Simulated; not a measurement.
**CHClGe (singlet): wB97M-V, HSE06 over a scan of the distance Ge2–Cl3, cc-pVDZ**

Aim: run CHClGe (singlet) with these functionals over a scan of the distance Ge2–Cl3, and hold them against the top wave-function level at the same points.

Method: cc-pVDZ, all electrons in the functionals; program: unnamed code, Gaussian basis.

Plan: wB97M-V, HSE06, at 1.738 Å; 1.904 Å; 2.126 Å; 2.389 Å; 2.577 Å; 2.896 Å; 3.399 Å; 4.031 Å; 4.564 Å; 5.833 Å; 7.268 Å.

32 further runs of the same task are left out: 30 that didn't finish, 2 set aside as unsound or not needed.

### Step 1. The geometry

The geometry derives from a PBE0/def2-TZVP stationary point (not a proven minimum). One bond is set to the value named and the two fragments are kept rigid. No spin-orbit coupling is included. The filled d shell of Ge may be among the frozen orbitals whatever the setting's name suggests; the logs give the count.

4 atoms, charge 0, spin multiplicity 1.

Atoms are counted from 1 here; the program's logs count them from 0.

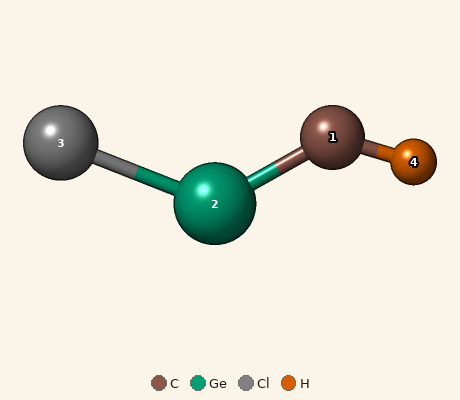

The structure; carbon brown, germanium teal, chlorine grey, hydrogen orange; atoms are numbered from 1 in the order of the file.

No dispersion term is added; wB97M-V holds VV10 nonlocal correlation. HSE06 is the plane-wave form.

The geometry shown and the zero of energy belong to the point 2.126 Å. The yardstick, UCCSD(T), and other wave-function levels (R restricted, U unrestricted, valence and pair active spaces) come from earlier runs.

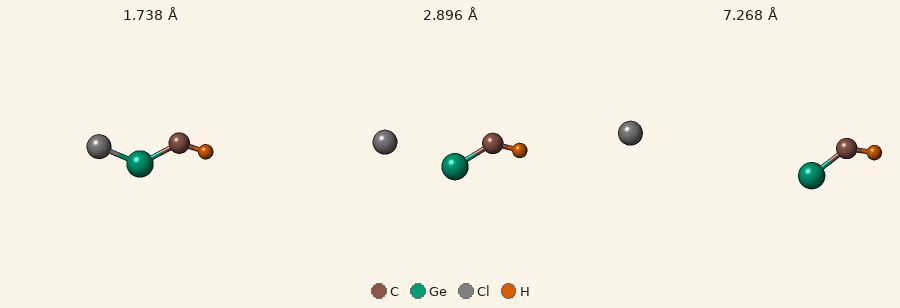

Three points of the scan; sticks are drawn by distance.

### Step 2. wB97M-V, 1.738 Å

Input file in.yaml:

```yaml
crystal:
  periodic: [false, false, false]
  atoms:
    - {symbol: C, position_ang: [0.000000, -0.818462, 1.718404]}
    - {symbol: Ge, position_ang: [0.000000, 0.232437, 0.336737]}
    - {symbol: Cl, position_ang: [0.000000, -0.180534, -1.351486]}
    - {symbol: H, position_ang: [0.000000, -0.648302, 2.792220]}
basis:
  gaussian: {orbitals: cc-pVDZ}
magnetization: {spin_polarized: true, initial_magnetization: 0}
hamiltonian: {xc: {name: wB97M-V}}
output: {orbitals: {seedname: orbitals}}
```

Run with:

```
dft run in.yaml --threads 1 --pin off --events-out ev --progress --plain --max-ram 2393MiB
```

Log (excerpt; [...] marks lines left out):

```text
Functional definition: wB97M-V
  name "wB97M-V"
  cite "Mardirossian & Head-Gordon, J. Chem. Phys. 144, 214110 (2016) doi:10.1063/1.4952647"
  cite "Becke, J. Chem. Phys. 107, 8554 (1997) doi:10.1063/1.475007"
  cite "Vydrov & Van Voorhis, J. Chem. Phys. 133, 244103 (2010) doi:10.1063/1.3521275"
  # Of w^i u^j: cxij and so on, Table III.
[...]
  gx(w, u) = 1 - cx + cx01*u + cx10*w
  gss(w, u) = css00 + css04*u^4 + css10*w + css20*w^2 + css43*w^4*u^3
  gos(w, u) = cos00 + cos10*w + (cos20 + cos21*u)*w^2 + (cos60 + cos61*u)*w^6
[...]
      + integral(e_c_pw_mod_opposite_spin*gos(b97_w_opposite, b97_u_opposite)) + vv10(b, c)
705 factors; integrals over basis functions are off by at most 6.9e-4 eV
177 factors; integrals over basis functions are off by at most 4.7e-6 eV
[...]
mean field -70083.47064938 eV, -2575.5200420822 hartree, gradient 4.0e-6 eV, S^2 0.021956; 4 other end points of the search recorded, 0 dependent functions left out
reference -70083.47067992 eV, -2575.5200432044 hartree; 28, 28 occupied and 36, 36 virtual orbitals, 705 factors
Total energy: -70083.47067992 eV, -2575.5200432044 hartree
```

It took 29 s on 1 thread of Intel Xeon Platinum 8488C, shared host; peak memory 0.35 GiB.

From the report: ⟨S²⟩ of the determinant 0.022 (pure singlet: 0.00).

### Step 3. wB97M-V, 1.904 Å

Input file in.yaml:

```yaml
crystal:
  periodic: [false, false, false]
  atoms:
    - {symbol: C, position_ang: [0.000000, -0.806915, 1.765606]}
    - {symbol: Ge, position_ang: [0.000000, 0.243984, 0.383939]}
    - {symbol: Cl, position_ang: [0.000000, -0.208432, -1.465530]}
    - {symbol: H, position_ang: [0.000000, -0.636755, 2.839422]}
basis:
  gaussian: {orbitals: cc-pVDZ}
magnetization: {spin_polarized: true, initial_magnetization: 0}
hamiltonian: {xc: {name: wB97M-V}}
output: {forces: true, orbitals: {seedname: orbitals}}
```

Same command.

Log (excerpt; [...] marks lines left out):

```text
Functional definition: wB97M-V
  name "wB97M-V"
  cite "Mardirossian & Head-Gordon, J. Chem. Phys. 144, 214110 (2016) doi:10.1063/1.4952647"
  cite "Becke, J. Chem. Phys. 107, 8554 (1997) doi:10.1063/1.475007"
  cite "Vydrov & Van Voorhis, J. Chem. Phys. 133, 244103 (2010) doi:10.1063/1.3521275"
  # Of w^i u^j: cxij and so on, Table III.
[...]
  gx(w, u) = 1 - cx + cx01*u + cx10*w
[...]
Total energy: -70085.46796755 eV, -2575.5934421709 hartree
Atom 0 at     0.000000    -0.806915     1.765606 Å, force    -0.000000     0.206739    -0.308317 eV/Å
Atom 1 at     0.000000     0.243984     0.383939 Å, force    -0.000000     1.459235     6.912218 eV/Å
Atom 2 at     0.000000    -0.208432    -1.465530 Å, force     0.000000    -1.620668    -6.930641 eV/Å
Atom 3 at     0.000000    -0.636755     2.839422 Å, force     0.000000    -0.045306     0.326740 eV/Å
Dipole moment:    -0.000000     0.181570    -0.125882 e Å
```

Wall time 26 s (1 thread of Intel Xeon Platinum 8488C, shared host); peak memory 0.35 GiB.

From the report: ⟨S²⟩ of the determinant 0.069 (pure singlet: 0.00).

### Step 4. wB97M-V, 2.126 Å

Input file in.yaml:

```yaml
crystal:
  periodic: [false, false, false]
  atoms:
    - {symbol: C, position_ang: [0.000000, -0.791461, 1.828783]}
    - {symbol: Ge, position_ang: [0.000000, 0.259438, 0.447116]}
    - {symbol: Cl, position_ang: [0.000000, -0.245771, -1.618173]}
    - {symbol: H, position_ang: [0.000000, -0.621301, 2.902599]}
basis:
  gaussian: {orbitals: cc-pVDZ}
magnetization: {spin_polarized: true, initial_magnetization: 0}
hamiltonian: {xc: {name: wB97M-V}}
output: {forces: true, orbitals: {seedname: orbitals}}
```

Launched as before.

Log:

```text
Functional definition: wB97M-V
  name "wB97M-V"
  cite "Mardirossian & Head-Gordon, J. Chem. Phys. 144, 214110 (2016) doi:10.1063/1.4952647"
  cite "Becke, J. Chem. Phys. 107, 8554 (1997) doi:10.1063/1.475007"
  cite "Vydrov & Van Voorhis, J. Chem. Phys. 133, 244103 (2010) doi:10.1063/1.3521275"
  # Of w^i u^j: cxij and so on, Table III.
  parameter omega = 0.3/bohr
  parameter cx = 0.15
  parameter cx01 = 1.007
  parameter cx10 = 0.259
  parameter css00 = 0.443
  parameter css04 = -1.437
  parameter css10 = -4.535
  parameter css20 = -3.390
  parameter css43 = 4.278
  parameter cos00 = 1.000
  parameter cos10 = 1.358
  parameter cos20 = 2.924
  parameter cos21 = -8.812
  parameter cos60 = -1.390
  parameter cos61 = 9.142
  parameter b = 6.0
  parameter c = 0.01
  gx(w, u) = 1 - cx + cx01*u + cx10*w
  gss(w, u) = css00 + css04*u^4 + css10*w + css20*w^2 + css43*w^4*u^3
  gos(w, u) = cos00 + cos10*w + (cos20 + cos21*u)*w^2 + (cos60 + cos61*u)*w^6
  exchange = spin_sum(e_x_unif_sr(omega)*gx(b97_w, b97_u_x)) + cx*exact_x_sr(omega) + exact_x_lr(omega)
  correlation = spin_sum(e_c_pw_mod_same_spin*gss(b97_w, b97_u_same))
      + integral(e_c_pw_mod_opposite_spin*gos(b97_w_opposite, b97_u_opposite)) + vv10(b, c)
700 factors; integrals over basis functions are off by at most 6.9e-4 eV
178 factors; integrals over basis functions are off by at most 1.4e-5 eV
mean field evaluation 1: about -70080.8114 eV, gradient 2.9e1 eV
mean field evaluation 2: about -70071.9119 eV, gradient 4.6e1 eV
mean field evaluation 4: about -70086.1333 eV, gradient 1.6e0 eV
mean field evaluation 8: about -70086.1776 eV, gradient 2.8e-1 eV
mean field evaluation 16: about -70086.1804 eV, gradient 5.9e-4 eV
mean field evaluation 32: about -70086.1849 eV, gradient 2.2e-5 eV
mean field -70086.18491266 eV, -2575.6197894178 hartree, gradient 1.2e-6 eV, S^2 0.121399; 6 other end points of the search recorded, 0 dependent functions left out
the calculation of the forces begins
reference -70086.18494384 eV, -2575.6197905636 hartree; 28, 28 occupied and 36, 36 virtual orbitals, 700 factors
Total energy: -70086.18494384 eV, -2575.6197905636 hartree
Atom 0 at     0.000000    -0.791461     1.828783 Å, force    -0.000000    -0.072839    -0.283972 eV/Å
Atom 1 at     0.000000     0.259438     0.447116 Å, force    -0.000000     0.257689     0.298752 eV/Å
Atom 2 at     0.000000    -0.245771    -1.618173 Å, force     0.000000    -0.162056    -0.355126 eV/Å
Atom 3 at     0.000000    -0.621301     2.902599 Å, force     0.000000    -0.022794     0.340346 eV/Å
Dipole moment:     0.000000     0.190463     0.141743 e Å
```

It took 29 s on 1 thread of Intel Xeon Platinum 8488C, shared host; peak memory 0.35 GiB.

From the report: ⟨S²⟩ of the determinant 0.121 (pure singlet: 0.00).

### Step 5. wB97M-V, 2.389 Å

Input file in.yaml:

```yaml
crystal:
  periodic: [false, false, false]
  atoms:
    - {symbol: C, position_ang: [0.000000, -0.773181, 1.903514]}
    - {symbol: Ge, position_ang: [0.000000, 0.277718, 0.521847]}
    - {symbol: Cl, position_ang: [0.000000, -0.289939, -1.798732]}
    - {symbol: H, position_ang: [0.000000, -0.603021, 2.977330]}
basis:
  gaussian: {orbitals: cc-pVDZ}
magnetization: {spin_polarized: true, initial_magnetization: 0}
hamiltonian: {xc: {name: wB97M-V}}
output: {forces: true, orbitals: {seedname: orbitals}}
```

The command is unchanged.

Log:

```text
Functional definition: wB97M-V
  name "wB97M-V"
  cite "Mardirossian & Head-Gordon, J. Chem. Phys. 144, 214110 (2016) doi:10.1063/1.4952647"
  cite "Becke, J. Chem. Phys. 107, 8554 (1997) doi:10.1063/1.475007"
  cite "Vydrov & Van Voorhis, J. Chem. Phys. 133, 244103 (2010) doi:10.1063/1.3521275"
  # Of w^i u^j: cxij and so on, Table III.
  parameter omega = 0.3/bohr
  parameter cx = 0.15
  parameter cx01 = 1.007
  parameter cx10 = 0.259
  parameter css00 = 0.443
  parameter css04 = -1.437
  parameter css10 = -4.535
  parameter css20 = -3.390
  parameter css43 = 4.278
  parameter cos00 = 1.000
  parameter cos10 = 1.358
  parameter cos20 = 2.924
  parameter cos21 = -8.812
  parameter cos60 = -1.390
  parameter cos61 = 9.142
  parameter b = 6.0
  parameter c = 0.01
  gx(w, u) = 1 - cx + cx01*u + cx10*w
  gss(w, u) = css00 + css04*u^4 + css10*w + css20*w^2 + css43*w^4*u^3
  gos(w, u) = cos00 + cos10*w + (cos20 + cos21*u)*w^2 + (cos60 + cos61*u)*w^6
  exchange = spin_sum(e_x_unif_sr(omega)*gx(b97_w, b97_u_x)) + cx*exact_x_sr(omega) + exact_x_lr(omega)
  correlation = spin_sum(e_c_pw_mod_same_spin*gss(b97_w, b97_u_same))
      + integral(e_c_pw_mod_opposite_spin*gos(b97_w_opposite, b97_u_opposite)) + vv10(b, c)
700 factors; integrals over basis functions are off by at most 6.9e-4 eV
179 factors; integrals over basis functions are off by at most 2.1e-5 eV
mean field evaluation 1: about -70081.3463 eV, gradient 2.7e1 eV
mean field evaluation 2: about -70074.9688 eV, gradient 4.1e1 eV
mean field evaluation 4: about -70085.7919 eV, gradient 2.0e0 eV
mean field evaluation 8: about -70085.8415 eV, gradient 2.6e-1 eV
mean field evaluation 16: about -70085.8443 eV, gradient 7.5e-4 eV
mean field evaluation 32: about -70085.8562 eV, gradient 1.6e-4 eV
mean field evaluation 64: about -70085.8298 eV, gradient 5.6e-1 eV
mean field -70085.85617302 eV, -2575.6077084590 hartree, gradient 2.6e-7 eV, S^2 0.193299; 7 other end points of the search recorded, 0 dependent functions left out
the calculation of the forces begins
reference -70085.85620464 eV, -2575.6077096209 hartree; 28, 28 occupied and 36, 36 virtual orbitals, 700 factors
Total energy: -70085.85620464 eV, -2575.6077096209 hartree
Atom 0 at     0.000000    -0.773181     1.903514 Å, force    -0.000000    -0.325242    -0.134649 eV/Å
Atom 1 at     0.000000     0.277718     0.521847 Å, force    -0.000000    -0.069309    -2.503938 eV/Å
Atom 2 at     0.000000    -0.289939    -1.798732 Å, force     0.000000     0.416605     2.274517 eV/Å
Atom 3 at     0.000000    -0.603021     2.977330 Å, force     0.000000    -0.022053     0.364069 eV/Å
Dipole moment:    -0.000000     0.211158     0.439546 e Å
```

Run time: 53 s. Hardware: 1 thread of Intel Xeon Platinum 8488C, shared host; peak memory 0.34 GiB.

From the report: ⟨S²⟩ of the determinant 0.193 (pure singlet: 0.00).

From 2.126 Å: +0.329 eV.

### Step 6. wB97M-V, 2.577 Å

Input file in.yaml:

```yaml
crystal:
  periodic: [false, false, false]
  atoms:
    - {symbol: C, position_ang: [0.000000, -0.760104, 1.956971]}
    - {symbol: Ge, position_ang: [0.000000, 0.290795, 0.575304]}
    - {symbol: Cl, position_ang: [0.000000, -0.321534, -1.927891]}
    - {symbol: H, position_ang: [0.000000, -0.589944, 3.030787]}
basis:
  gaussian: {orbitals: cc-pVDZ}
magnetization: {spin_polarized: true, initial_magnetization: 0}
hamiltonian: {xc: {name: wB97M-V}}
output: {orbitals: {seedname: orbitals}}
```

Same command.

Log (excerpt; [...] marks lines left out):

```text
Functional definition: wB97M-V
  name "wB97M-V"
  cite "Mardirossian & Head-Gordon, J. Chem. Phys. 144, 214110 (2016) doi:10.1063/1.4952647"
  cite "Becke, J. Chem. Phys. 107, 8554 (1997) doi:10.1063/1.475007"
  cite "Vydrov & Van Voorhis, J. Chem. Phys. 133, 244103 (2010) doi:10.1063/1.3521275"
  # Of w^i u^j: cxij and so on, Table III.
[...]
  gx(w, u) = 1 - cx + cx01*u + cx10*w
[...]
700 factors; integrals over basis functions are off by at most 6.9e-4 eV
179 factors; integrals over basis functions are off by at most 2.5e-5 eV
[...]
mean field -70085.36860088 eV, -2575.5897905131 hartree, gradient 4.0e-6 eV, S^2 0.278362; 7 other end points of the search recorded, 0 dependent functions left out
reference -70085.36863275 eV, -2575.5897916845 hartree; 28, 28 occupied and 36, 36 virtual orbitals, 700 factors
Total energy: -70085.36863275 eV, -2575.5897916845 hartree
```

Wall time 62 s (1 thread of Intel Xeon Platinum 8488C, shared host); peak memory 0.35 GiB.

From the report: ⟨S²⟩ of the determinant 0.278 (pure singlet: 0.00).

From 2.126 Å: +0.816 eV.

### Step 7. wB97M-V, 2.896 Å

Input file in.yaml:

```yaml
crystal:
  periodic: [false, false, false]
  atoms:
    - {symbol: C, position_ang: [0.000000, -0.737915, 2.047677]}
    - {symbol: Ge, position_ang: [0.000000, 0.312984, 0.666010]}
    - {symbol: Cl, position_ang: [0.000000, -0.375144, -2.147048]}
    - {symbol: H, position_ang: [0.000000, -0.567755, 3.121493]}
basis:
  gaussian: {orbitals: cc-pVDZ}
magnetization: {spin_polarized: true, initial_magnetization: 0}
hamiltonian: {xc: {name: wB97M-V}}
output: {forces: true, orbitals: {seedname: orbitals}}
```

The command is unchanged.

Log:

```text
Functional definition: wB97M-V
  name "wB97M-V"
  cite "Mardirossian & Head-Gordon, J. Chem. Phys. 144, 214110 (2016) doi:10.1063/1.4952647"
  cite "Becke, J. Chem. Phys. 107, 8554 (1997) doi:10.1063/1.475007"
  cite "Vydrov & Van Voorhis, J. Chem. Phys. 133, 244103 (2010) doi:10.1063/1.3521275"
  # Of w^i u^j: cxij and so on, Table III.
  parameter omega = 0.3/bohr
  parameter cx = 0.15
  parameter cx01 = 1.007
  parameter cx10 = 0.259
  parameter css00 = 0.443
  parameter css04 = -1.437
  parameter css10 = -4.535
  parameter css20 = -3.390
  parameter css43 = 4.278
  parameter cos00 = 1.000
  parameter cos10 = 1.358
  parameter cos20 = 2.924
  parameter cos21 = -8.812
  parameter cos60 = -1.390
  parameter cos61 = 9.142
  parameter b = 6.0
  parameter c = 0.01
  gx(w, u) = 1 - cx + cx01*u + cx10*w
  gss(w, u) = css00 + css04*u^4 + css10*w + css20*w^2 + css43*w^4*u^3
  gos(w, u) = cos00 + cos10*w + (cos20 + cos21*u)*w^2 + (cos60 + cos61*u)*w^6
  exchange = spin_sum(e_x_unif_sr(omega)*gx(b97_w, b97_u_x)) + cx*exact_x_sr(omega) + exact_x_lr(omega)
  correlation = spin_sum(e_c_pw_mod_same_spin*gss(b97_w, b97_u_same))
      + integral(e_c_pw_mod_opposite_spin*gos(b97_w_opposite, b97_u_opposite)) + vv10(b, c)
701 factors; integrals over basis functions are off by at most 7.0e-4 eV
179 factors; integrals over basis functions are off by at most 3.0e-5 eV
mean field evaluation 1: about -70080.5922 eV, gradient 2.3e1 eV
mean field evaluation 2: about -70077.8494 eV, gradient 3.3e1 eV
mean field evaluation 4: about -70084.3734 eV, gradient 2.1e0 eV
mean field evaluation 8: about -70084.4272 eV, gradient 2.1e-1 eV
mean field evaluation 16: about -70084.4292 eV, gradient 1.3e-3 eV
mean field evaluation 32: about -70084.4602 eV, gradient 3.6e-1 eV
mean field evaluation 64: about -70082.2233 eV, gradient 1.9e1 eV
mean field evaluation 96: about -70084.5564 eV, gradient 2.5e-5 eV
mean field evaluation 128: about -70084.5564 eV, gradient 2.0e-4 eV
mean field evaluation 160: about -70083.7800 eV, gradient 3.5e0 eV
mean field -70084.55637522 eV, -2575.5599417709 hartree, gradient 2.6e-7 eV, S^2 0.573587; 9 other end points of the search recorded, 0 dependent functions left out
the calculation of the forces begins
reference -70084.55640764 eV, -2575.5599429621 hartree; 28, 28 occupied and 36, 36 virtual orbitals, 701 factors
Total energy: -70084.55640764 eV, -2575.5599429621 hartree
Atom 0 at     0.000000    -0.737915     2.047677 Å, force    -0.000000    -0.274732     0.283153 eV/Å
Atom 1 at     0.000000     0.312984     0.666010 Å, force    -0.000000     0.034863    -2.766243 eV/Å
Atom 2 at     0.000000    -0.375144    -2.147048 Å, force    -0.000000     0.435435     2.075800 eV/Å
Atom 3 at     0.000000    -0.567755     3.121493 Å, force     0.000000    -0.195565     0.407291 eV/Å
Dipole moment:     0.000000     0.247671     0.737255 e Å
```

Run time: 58 s. Hardware: 1 thread of Intel Xeon Platinum 8488C, shared host; peak memory 0.34 GiB.

From the report: ⟨S²⟩ of the determinant 0.574 (pure singlet: 0.00). The determinant is far from a pure spin state, so its energy mixes those of several spin states (harmless only where they are near-degenerate, as at dissociation).

From 2.126 Å: +1.629 eV.

(Continued in part 2 of 3.)
